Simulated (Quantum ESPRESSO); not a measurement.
# The band structure of WS₂

A single layer of WS₂ with a hexagonal cell, 3.2 Å from its lowest to its highest nuclei, a = 3.150 Å in the plane. The bands below were computed with PBE and spin–orbit coupling in Quantum ESPRESSO (a plane-wave cutoff of 1007 eV and 12 × 12 × 1 k-points). Zero is the top of the valence band.

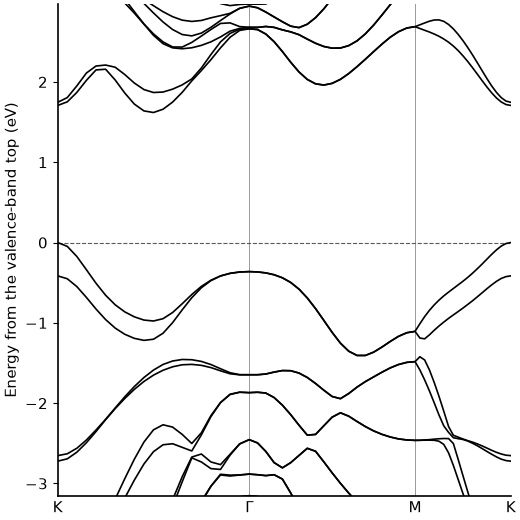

On the lines shown, the highest filled state is at K, the lowest empty one between K and Γ (about 50 % of the way from K). That makes an indirect gap of 1.62 eV. Vertical transitions start at 1.71 eV, at K. Gaps from PBE tend to fall short of measured ones, often by a third or more.

Wall times in the study that this comes from, which may hold more runs than are used here (Quantum ESPRESSO's pw.x, PBE, spin-orbit, WS2, 3 atoms, cutoff 1006.8 eV), all on 8 MPI ranks of Arm Neoverse V2, shared host:

| run | k-mesh | wall time |
| --- | --- | --- |
| SCF | 12×12×1 | 90 s |
| bands at fixed density | – | 2.5 min |

Each time is that of one step. Some steps read the files of earlier runs, which need not all be listed here.

[This study's Quantum ESPRESSO runs used version 7.5.]
